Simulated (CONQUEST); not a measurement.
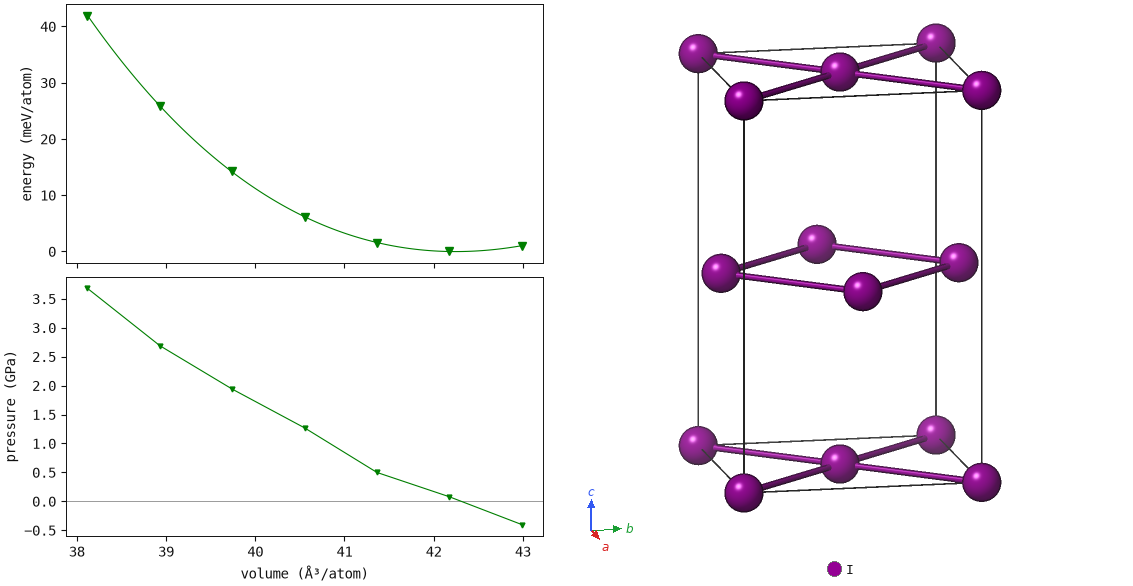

How it was computed, with CONQUEST 1.3: DFT in numerical atomic orbitals with pseudopotentials, no spin polarisation; energies at scaled volumes of the given cell, shape and fractions fixed, counted from the fit's minimum, third-order Birch-Murnaghan fit. Level: PBE.

k mesh 6×6×4; occupations Fermi–Dirac; smearing width 0.05 eV; potentials PseudoDojo NC PBE; program settings basis SZP, grid points 48,48,80.

Cell as given: a = 4.384 Å, b = 4.731 Å, c = 7.820 Å, α = 90.00°, β = 90.00°, γ = 90.00°; 4 atoms.

Energy and pressure against volume for I, space group Fmmm (No. 69). The conventional cell is drawn beside the plot.

A third-order Birch–Murnaghan fit gives V0 = 42.25 Å³/atom, B0 = 26.8 GPa and B′ = 5.4. The energy is 41.94 meV/atom at volume 38.12 Å³/atom and 1.02 meV/atom at 42.99 Å³/atom; the lowest computed point is at volume 42.17 Å³/atom (0.09 meV/atom), in a single well. The pressure falls from 3.68 GPa at volume 38.12 Å³/atom to −0.40 GPa at 42.99 Å³/atom, and changes sign near 42.31 Å³/atom.

Keep in mind: small atomic basis; shape and atomic fractions are frozen while scaling, which makes layered, chain and framework solids too stiff.

Timing: the PBE equation of state behind this needed 59 s of wall time on one thread of Intel Xeon 6975P-C (Granite Rapids). The host was shared with other jobs, which can slow a run.
